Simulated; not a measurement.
# Sc: Eliashberg function

Sc, cubic, space group Fm3̄m (No. 225), a = 4.472 Å. Computed with LDA: phonons by linear response on 4 × 4 × 4 wavevectors.

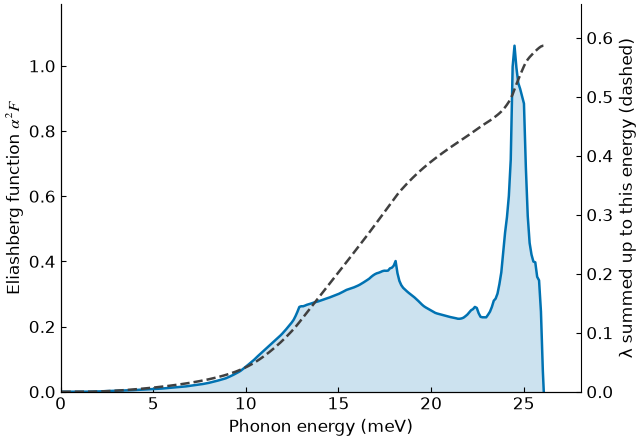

α²F counts the phonons at each energy, weighted by how strongly they scatter electrons at the Fermi level; λ is twice the integral of α²F(ω)/ω. The dashed line ends at λ = 0.59. Phonons under 17.2 meV supply half of it. The logarithmic mean of the phonon energies, weighted by the coupling, is 16.5 meV. With μ* = 0.1 for the Coulomb repulsion the Allen–Dynes formula turns these numbers into a superconducting transition near 4 K, an estimate that depends strongly on λ and μ*.

Sc normally takes another structure (P6₃/mmc).

The underlying crystal structure is not the ambient form of Sc, or its cell was measured under non-ambient conditions.

The run (DFPT phonons and electron-phonon coupling, LDA, Sc, 1 atom, k-mesh 12×12×12, cutoff 1061.2 eV, q-mesh 4×4×4) took 3.6 min on 4 threads of Arm Neoverse V2, shared host.
